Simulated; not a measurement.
# Ru on the Si site in SiO₂: how the atoms around it move

Ru on the Si site in SiO₂, a crystal with space group P3₁21: charge state +1, in a supercell of 72 atoms whose total spin moment was set to 1 μB. The atoms were relaxed with r²SCAN.

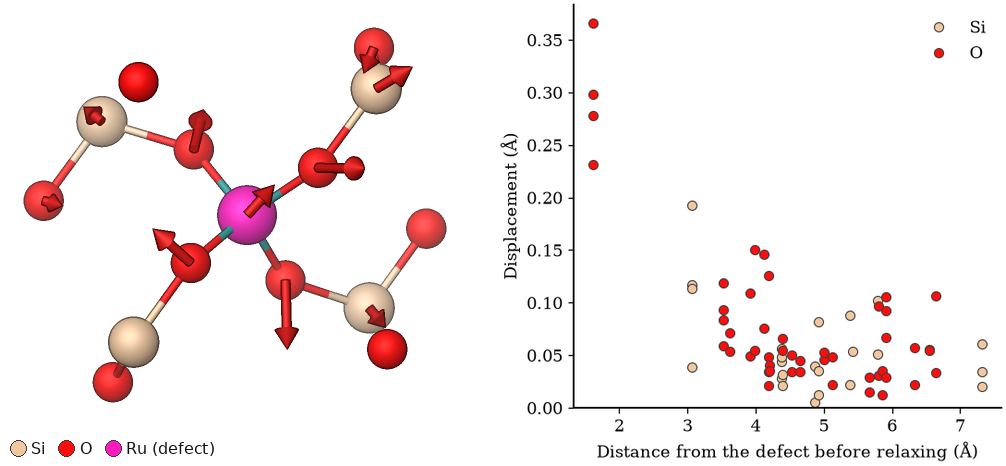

Left: the surroundings of the defect before relaxing, with arrows 4 times as long as the displacements. Right: how far each other atom moves.

The nearest neighbours of the Ru atom are four O. Their distance from it grows from 1.61 to 1.82 Å on average. Ru itself leaves the site's centre by 0.17 Å. The largest displacement of another atom is 0.37 Å; beyond 4.9 Å, half the shortest distance between a defect and its periodic image, no atom moves by more than 0.11 Å.

The run (relaxation of atoms, r2SCAN, spin-polarised, Si23RuO48, 72 atoms, charge +1, k-mesh 1×1×1, cutoff 500 eV) took 11 min on 4 threads of Arm Neoverse V1, shared host.
